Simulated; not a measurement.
# The band structure of Bi₂Se₃, by element

Paraguanajuatite (Bi₂Se₃), trigonal, space group R3̄m (No. 166), with a = 4.143 Å and c = 28.636 Å. An r²SCAN calculation by the program (a plane-wave cutoff of 500 eV and 8 × 8 × 8 k-points). The size of the dots shows how much of each state lies on each element, as shares of the weight projected on atoms.

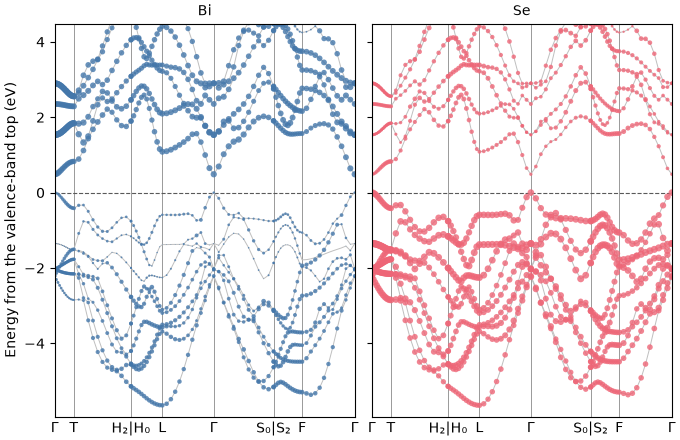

At the valence-band top, at Γ, 88 % of the weight lies on Se and 12 % on Bi. At the conduction-band bottom, at Γ, 78 % of the weight lies on Bi and 22 % on Se. Both band edges lie at Γ on this path. The gap is 0.49 eV and direct on this path, to within 0.01 eV. No spin–orbit coupling is included, which for Bi changes the bands noticeably.

Measured cost: 99 s on 2 threads of Arm Neoverse V2, shared host (SCF, bands and DOS, r2SCAN, Bi2Se3, 5 atoms, k-mesh 8×8×8, cutoff 500 eV, dense mesh 12×12×12).
